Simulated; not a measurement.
## Run report: Ni, geometry relaxation (part 1 of 2)

- system: Ni (Fd-3m, 2 atoms in the cell)
- method: DFT r2SCAN, scalar-relativistic, plane waves, PAW, spin-polarised

The structure was made by swapping elements on the sites of another compound; it need not be a known phase. It belongs to a series of runs on one base structure; here: Sn -> Ni on all its sites, cell and atoms relaxed. Figures and captions count atoms from 1; the log counts them from 0 in places.

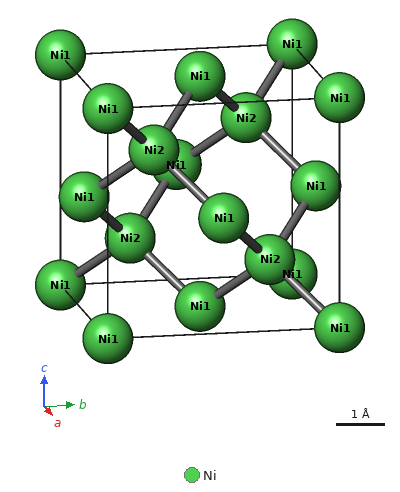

*The input geometry (ball-and-stick view of the cell 4 times as large as that of the calculation, set on its symmetry axes, seen slightly off an axis; atoms are numbered from 1 in the order of the input). An atom can appear more than once, as a periodic image.*

Near neighbours in the periodic cell (some may lie outside the picture): Ni has 4 Ni at 2.18 Å.

## Input
```yaml
crystal:
  lattice:
    - [0.0, 2.5138302427, 2.5138302427]
    - [2.5138302427, 0.0, 2.5138302427]
    - [2.5138302427, 2.5138302427, 0.0]
  atoms:
    - { symbol: Ni, position: [0.0, 0.0, 0.0], spin: 0.99 }
    - { symbol: Ni, position: [0.25, 0.25, 0.25], spin: 0.99 }
basis:
  ecutwfc: 500
kpoints:
  mp_grid: { grid: [14, 14, 14] }
hamiltonian:
  xc: r2scan
scf:
  occupations: { method: gaussian, width: 0.1 }
output:
  forces: true
  stress: true
  eigenvalues: true
  populations: true
magnetization:
  spin_polarized: true
relax:
  adjacent_minimum: "off"
  f_tol: 0.01
  max_steps: 60
  cell: { stress_tol: 0.1 }
```

Hardware: 1 thread of AMD EPYC (Zen 5), 32 GiB of memory available, shared host.

Launched with:
```bash
dft run input.yaml --threads 1 --pin off --max-ram 2560MiB --backend cpu --events-out ev --progress --plain --runs-dir out
```

## What the program printed
```
Engine: dft, x86_64-unknown-linux-gnu
Pseudopotentials: kind: paw
Pseudopotential: Ni, paw, valence charge 18, recommended cutoff 500 eV (meta_gga), Ni.paw
Functional definition: r2SCAN
  parameter k0 = 0.174
  parameter k1 = 0.065
  parameter a1 = 4.9479
  exchange = r2scan_x(k0 = k0, k1 = k1, a1 = a1)
  correlation = r2scan_c
Crystal: 2 atoms, lattice volume = 31.772 Å³
Basis set: ecut = 500 eV, 869 PW (Γ), exchange–correlation on 108×108×108 points (64 copies of the dense FFT grid, shifted against one another)
Bands: 23, of which v1, the nominal top of the filled ones, is band 18 counted from 1 (17 counted from 0)
Symmetry: 48 space group operations
Space group: Fd-3m (ITA 227), of the structure as read, at distance tolerance 3.2e-5 Å
Magnetic group: BNS 227.128 (UNI 1630), of the structure as read, at distance tolerance 3.2e-5 Å
k-points: 104 of 2744
Non-local potential: Ni, projectors of the file, l = 0: 3, l = 1: 2, l = 2: 3, l = 3: 1
PAW form: soft (Blöchl's): semilocal exchange-correlation on the pseudo side does not see the compensation charge
PAW frozen core: Ni, regenerated for the run's functional (the file was generated under x = pbe(κ = 0.804, μ = 0.2195149727645171), c = pbe(β = 0.06672455060314922))
PAW one-centre angular grid: Ni, 590 points (default); XC on 160 Gauss nodes
Initial density: superposition of atomic densities (chi_scale 0.1, normalization cell)
Starting moments: Σ|m| = 1.98 μB on 2 of 2 sites
Initial wavefunctions: pseudopotential atomic-orbital guess
Functional: x = r2scan, c = r2scan; τ floored in thin density (d = 2e-4 eV/Å³)
iter 1 solved again at ethr=5.49e-4 eV; its pass at ethr=3.10e-3 eV (dr2=1.98e-1 eV) is discarded
SCF iter   1: F=—  HF=-11685.788230 eV  |F-HF|=—  |Δ(HF+E_count)|=         —  Δρ=4.25e-2 (↑4.25e-2 ↓2.23e-2)  dr2=2.83e-1  dr2_τ=7.51e-3  dr2_m=2.41e-1  M=2.001 μB ∫|m|=2.165 μB  β_m=1.00  ethr=5.49e-4  ⟨swp⟩=4.4  Hψ=29320  notcnv=0
Mixer restart at iter 1: flushing history
eigensolver tolerance schedule calibrated: the retry pair's looser diagonalisation under-reported the residual by θ = 0.30 (0.40/decade); ethr = c·dr2/N_el runs at the constant in force after the calibration composes with the one it found (an armed cap, an earlier calibration), c = 6.2e-3
preconditioner: auto → Kerker (q_TF=auto, 2.786 Å⁻¹)  [metal: Δε(μ)=0.003 eV  Ē_g=7.765 eV  σ=0.100 eV  W_gap=0.02  n_scr=14 (ndim 8)  ℏωp=29.5 eV  f_vac=0.000  D(μ)=2.93/eV (n_scr^D=26)]
spin=Collinear: Kerker preconditioning applied to the charge; magnetization (m = ρ↑ − ρ↓) channel mixes plain (no charge-response kernel on spin).
SCF iter   2: F=—  HF=-11686.210080 eV  |F-HF|=—  |Δ(HF+E_count)|=         —  Δρ=1.78e-2 (↑1.78e-2 ↓1.26e-2)  dr2=2.44e-1  dr2_τ=1.64e-3  dr2_m=1.08e-2  M=1.999 μB ∫|m|=2.282 μB  β_m=1.00  ethr=4.86e-5  ⟨swp⟩=5.0  Hψ=16821  notcnv=0  defer=2
Mixer restart at iter 2: flushing history
SCF iter   3: F=—  HF=-11686.873319 eV  |F-HF|=—  |Δ(HF+E_count)|=   6.63e-1  Δρ=1.94e-2 (↑1.31e-2 ↓1.94e-2)  dr2=3.21e-1  dr2_τ=6.51e-4  dr2_m=4.18e-3  M=1.911 μB ∫|m|=2.238 μB  β_m=1.00  ethr=4.18e-5  ⟨swp⟩=2.7  Hψ=10438  notcnv=0  defer=29  κ⁻¹=1.0e0(r=1)
SCF iter   4: F=—  HF=-11686.712688 eV  |F-HF|=—  |Δ(HF+E_count)|=   1.61e-1  Δρ=2.00e-2 (↑1.34e-2 ↓2.00e-2)  dr2=3.31e-1  dr2_τ=6.35e-4  dr2_m=4.47e-3  M=1.927 μB ∫|m|=2.250 μB  β_m=1.00  ethr=4.18e-5  ⟨swp⟩=1.8  Hψ=6064  notcnv=0  defer=29  κ⁻¹=3.5e-3(r=2)
SCF iter   5: F=—  HF=-11687.636581 eV  |F-HF|=—  |Δ(HF+E_count)|=   9.24e-1  Δρ=1.04e-2 (↑7.94e-3 ↓1.04e-2)  dr2=4.90e-2  dr2_τ=4.17e-4  dr2_m=6.73e-3  M=1.627 μB ∫|m|=2.000 μB  β_m=1.00  ethr=4.18e-5  ⟨swp⟩=4.6  Hψ=15870  notcnv=0  defer=29  κ⁻¹=6.6e-5(r=3)
SCF iter   6: F=—  HF=-11688.010023 eV  |F-HF|=—  |Δ(HF+E_count)|=   3.73e-1  Δρ=6.38e-3 (↑5.63e-3 ↓6.38e-3)  dr2=2.24e-2  dr2_τ=1.64e-4  dr2_m=7.21e-3  M=1.679 μB ∫|m|=2.009 μB  β_m=1.00  ethr=8.40e-6  ⟨swp⟩=3.0  Hψ=14815  notcnv=0  defer=36  κ⁻¹=2.4e-5(r=4)
SCF iter   7: F=—  HF=-11688.031151 eV  |F-HF|=—  |Δ(HF+E_count)|=   2.11e-2  Δρ=8.42e-3 (↑2.90e-3 ↓8.42e-3)  dr2=1.67e-2  dr2_τ=7.10e-5  dr2_m=3.24e-3  M=1.694 μB ∫|m|=2.016 μB  β_m=1.00  ethr=3.84e-6  ⟨swp⟩=2.6  Hψ=9873  notcnv=0  defer=36  κ⁻¹=2.0e-5(r=5)
SCF iter   8: F=—  HF=-11688.044541 eV  |F-HF|=—  |Δ(HF+E_count)|=   1.34e-2  Δρ=6.06e-3 (↑1.82e-3 ↓6.06e-3)  dr2=7.89e-3  dr2_τ=3.69e-5  dr2_m=2.45e-3  M=1.698 μB ∫|m|=2.041 μB  β_m=1.00  ethr=2.86e-6  ⟨swp⟩=2.2  Hψ=9520  notcnv=0  defer=36  κ⁻¹=1.4e-5(r=6)
SCF iter   9: F=—  HF=-11688.046742 eV  |F-HF|=—  |Δ(HF+E_count)|=   2.20e-3  Δρ=2.10e-3 (↑6.87e-4 ↓2.10e-3)  dr2=5.31e-4  dr2_τ=4.15e-6  dr2_m=3.77e-4  M=1.701 μB ∫|m|=2.052 μB  β_m=1.00  ethr=1.35e-6  ⟨swp⟩=2.6  Hψ=10135  notcnv=0  defer=36  κ⁻¹=1.3e-5(r=7)
SCF iter  10: F=—  HF=-11688.047020 eV  |F-HF|=—  |Δ(HF+E_count)|=   2.79e-4  Δρ=6.09e-4 (↑6.09e-4 ↓4.91e-4)  dr2=1.30e-4  dr2_τ=1.08e-6  dr2_m=1.95e-6  M=1.702 μB ∫|m|=2.044 μB  β_m=1.00  ethr=9.10e-8  ⟨swp⟩=3.2  Hψ=11494  notcnv=0  defer=36  κ⁻¹=1.1e-5(r=8)
SCF iter  11: F=—  HF=-11688.047426 eV  |F-HF|=—  |Δ(HF+E_count)|=   4.06e-4  Δρ=6.53e-4 (↑2.40e-4 ↓6.53e-4)  dr2=1.47e-4  dr2_τ=5.03e-7  dr2_m=2.25e-5  M=1.702 μB ∫|m|=2.042 μB  β_m=1.00  ethr=2.24e-8  ⟨swp⟩=3.1  Hψ=11191  notcnv=0  defer=36  κ⁻¹=1.2e-5(r=8)
SCF iter  12: F=—  HF=-11688.047714 eV  |F-HF|=—  |Δ(HF+E_count)|=   2.88e-4  Δρ=1.57e-4 (↑1.22e-4 ↓1.57e-4)  dr2=1.94e-6  dr2_τ=8.58e-8  dr2_m=4.37e-6  M=1.704 μB ∫|m|=2.046 μB  β_m=1.00  ethr=2.24e-8  ⟨swp⟩=3.1  Hψ=10634  notcnv=0  defer=36  κ⁻¹=1.9e-6(r=8)
SCF iter  13: F=—  HF=-11688.047774 eV  |F-HF|=—  |Δ(HF+E_count)|=   5.97e-5  Δρ=9.03e-5 (↑5.31e-5 ↓9.03e-5)  dr2=9.49e-7  dr2_τ=1.80e-8  dr2_m=7.76e-7  M=1.704 μB ∫|m|=2.047 μB  β_m=1.00  ethr=3.32e-10  ⟨swp⟩=3.2  Hψ=12108  notcnv=0  defer=36  κ⁻¹=2.4e-6(r=8)
SCF iter  14: F=—  HF=-11688.047785 eV  |F-HF|=—  |Δ(HF+E_count)|=   1.14e-5  Δρ=2.25e-5 (↑2.25e-5 ↓1.68e-5)  dr2=1.65e-7  dr2_τ=1.52e-9  dr2_m=1.03e-8  M=1.704 μB ∫|m|=2.047 μB  β_m=1.00  ethr=1.63e-10  ⟨swp⟩=3.7  Hψ=12973  notcnv=0  defer=36  κ⁻¹=9.8e-7(r=8)
SCF iter  15: F=—  HF=-11688.047786 eV  |F-HF|=—  |Δ(HF+E_count)|=   9.22e-7  Δρ=1.32e-5 (↑8.20e-6 ↓1.32e-5)  dr2=5.09e-8  dr2_τ=4.64e-10  dr2_m=3.93e-9  M=1.704 μB ∫|m|=2.048 μB  β_m=1.00  ethr=2.83e-11  ⟨swp⟩=3.2  Hψ=12640  notcnv=0  defer=36  κ⁻¹=3.7e-7(r=8)
SCF iter  16: F=—  HF=-11688.047786 eV  |F-HF|=—  |Δ(HF+E_count)|=   1.73e-7  Δρ=1.04e-5 (↑5.17e-6 ↓1.04e-5)  dr2=3.43e-8  dr2_τ=2.58e-10  dr2_m=3.82e-9  M=1.704 μB ∫|m|=2.048 μB  β_m=1.00  ethr=8.74e-12  ⟨swp⟩=3.5  Hψ=22731  notcnv=0  κ⁻¹=5.5e-8(r=8)
SCF iter  17: F=-11688.047786 eV  HF=-11688.047786 eV  |F-HF|=1.18e-10  |Δ(HF+E_count)|=   2.01e-7  Δρ=1.11e-6 (↑1.10e-6 ↓1.11e-6)  dr2=3.10e-10  dr2_τ=1.09e-11  dr2_m=1.46e-10  M=1.704 μB ∫|m|=2.047 μB  ethr=5.88e-12  ⟨swp⟩=5.9  Hψ=22352  notcnv=0
SCF 1 converged in 17 iterations: F = -11688.047786 eV  dr2 = 3.10e-10
  greatest PAW one-centre occupation: 1.002 electrons in one spin orbital (limit 2), on the Ni atom at site 1 (counted from 0), in its partial waves of l = 1
relax step   1: F+E_penalty+E_count = -11688.04778641 eV  Δ(F+E_penalty+E_count) = +0.000e0 eV  max|allowed force component| = 1.619e-17 eV/Å  Δτ_max = 0.0000 Å  P = -0.156 GPa  Ω = 31.772 Å³  (17 SCF iters, dr2 threshold 1.00e-7 eV, accepted)
Crystal: 2 atoms, lattice volume = 31.748 Å³
Basis set: ecut = 500 eV, 821 PW (Γ), exchange–correlation on 108×108×108 points (64 copies of the dense FFT grid, shifted against one another)
Initial density: handed on by an earlier stage of this run
Starting moments: Σ|m| = 1.98 μB on 2 of 2 sites; this step starts from the density that it was given
Initial wavefunctions: those handed on with the density
iter 1 solved again at ethr=1.10e-8 eV; its pass at ethr=3.10e-3 eV (dr2=3.95e-6 eV) is discarded
SCF iter   1: F=—  HF=-11688.047813 eV  |F-HF|=—  |Δ(HF+E_count)|=         —  Δρ=1.17e-4 (↑6.44e-5 ↓1.17e-4)  dr2=5.34e-6  dr2_τ=2.45e-6  dr2_m=2.25e-7  M=1.704 μB ∫|m|=2.048 μB  β_m=1.00  ethr=1.10e-8  ⟨swp⟩=2.4  Hψ=23364  notcnv=0
preconditioner: auto → none  [metal: Δε(μ)=0.010 eV  Ē_g=8.113 eV  σ=0.100 eV  W_gap=0.06  n_scr=0 (ndim 8)  ℏωp=29.5 eV  f_vac=0.032  D(μ)=2.72/eV (n_scr^D=26)]
SCF iter   2: F=—  HF=-11688.047829 eV  |F-HF|=—  |Δ(HF+E_count)|=   1.65e-5  Δρ=7.90e-5 (↑4.14e-5 ↓7.90e-5)  dr2=2.67e-6  dr2_τ=1.50e-8  dr2_m=1.17e-7  M=1.704 μB ∫|m|=2.047 μB  β_m=1.00  ethr=1.10e-8  ⟨swp⟩=2.1  Hψ=8446  notcnv=0  κ⁻¹=1.0e0(r=1)
SCF iter   3: F=—  HF=-11688.047829 eV  |F-HF|=—  |Δ(HF+E_count)|=   2.22e-7  Δρ=2.13e-5 (↑9.95e-6 ↓2.13e-5)  dr2=1.92e-7  dr2_τ=4.79e-10  dr2_m=1.36e-8  M=1.704 μB ∫|m|=2.047 μB  β_m=1.00  ethr=7.42e-9  ⟨swp⟩=2.1  Hψ=6736  notcnv=0  κ⁻¹=7.8e-3(r=2)
SCF iter   4: F=—  HF=-11688.047829 eV  |F-HF|=—  |Δ(HF+E_count)|=   3.62e-7  Δρ=8.83e-6 (↑4.94e-6 ↓8.83e-6)  dr2=3.08e-8  dr2_τ=1.58e-10  dr2_m=3.84e-9  M=1.704 μB ∫|m|=2.047 μB  β_m=1.00  ethr=5.34e-10  ⟨swp⟩=2.0  Hψ=6973  notcnv=0  κ⁻¹=1.4e-4(r=3)
SCF iter   5: F=—  HF=-11688.047830 eV  |F-HF|=—  |Δ(HF+E_count)|=   4.36e-7  Δρ=4.81e-6 (↑3.32e-6 ↓4.81e-6)  dr2=1.19e-8  dr2_τ=4.34e-11  dr2_m=2.60e-10  M=1.704 μB ∫|m|=2.047 μB  β_m=1.00  ethr=8.56e-11  ⟨swp⟩=2.1  Hψ=8764  notcnv=0  κ⁻¹=3.8e-5(r=4)
SCF iter   6: F=—  HF=-11688.047830 eV  |F-HF|=—  |Δ(HF+E_count)|=   8.06e-8  Δρ=5.97e-6 (↑2.61e-6 ↓5.97e-6)  dr2=1.39e-8  dr2_τ=2.70e-11  dr2_m=1.10e-9  M=1.704 μB ∫|m|=2.047 μB  β_m=1.00  ethr=3.29e-11  ⟨swp⟩=1.8  Hψ=6295  notcnv=0  κ⁻¹=1.7e-5(r=5)
SCF iter   7: F=—  HF=-11688.047830 eV  |F-HF|=—  |Δ(HF+E_count)|=   7.52e-8  Δρ=4.89e-6 (↑1.59e-6 ↓4.89e-6)  dr2=7.76e-9  dr2_τ=1.53e-11  dr2_m=1.05e-9  M=1.704 μB ∫|m|=2.047 μB  β_m=1.00  ethr=3.29e-11  ⟨swp⟩=2.0  Hψ=6871  notcnv=0  κ⁻¹=1.9e-6(r=6)
SCF iter   8: F=-11688.047830 eV  HF=-11688.047830 eV  |F-HF|=5.09e-9  |Δ(HF+E_count)|=   9.01e-8  Δρ=4.45e-6 (↑1.59e-6 ↓4.45e-6)  dr2=7.55e-9  dr2_τ=7.19e-12  dr2_m=6.25e-10  M=1.703 μB ∫|m|=2.047 μB  ethr=2.16e-11  ⟨swp⟩=2.8  Hψ=19287  notcnv=0
SCF 2 converged in 8 iterations: F = -11688.047830 eV  dr2 = 7.55e-9
relax step   2: F+E_penalty+E_count = -11688.04782983 eV  Δ(F+E_penalty+E_count) = -4.342e-5 eV  max|allowed force component| = 6.014e-17 eV/Å  Δτ_max = 0.0000 Å  P = -0.081 GPa  Ω = 31.748 Å³  energy of the carried Pulay correction = +2.608e-5 eV  (8 SCF iters, dr2 threshold 6.07e-8 eV, accepted)
Initial wavefunctions: pseudopotential atomic-orbital guess (no wavefunctions were taken with the density)
iter 1 solved again at ethr=3.98e-8 eV; its pass at ethr=3.10e-3 eV (dr2=1.43e-5 eV) is discarded
```

The r2SCAN cell relaxation behind this (2 atoms in its input) took 34 s of wall time on one thread of AMD EPYC 9R45 (Zen 5). The machine was shared with other jobs. The program was a development build.
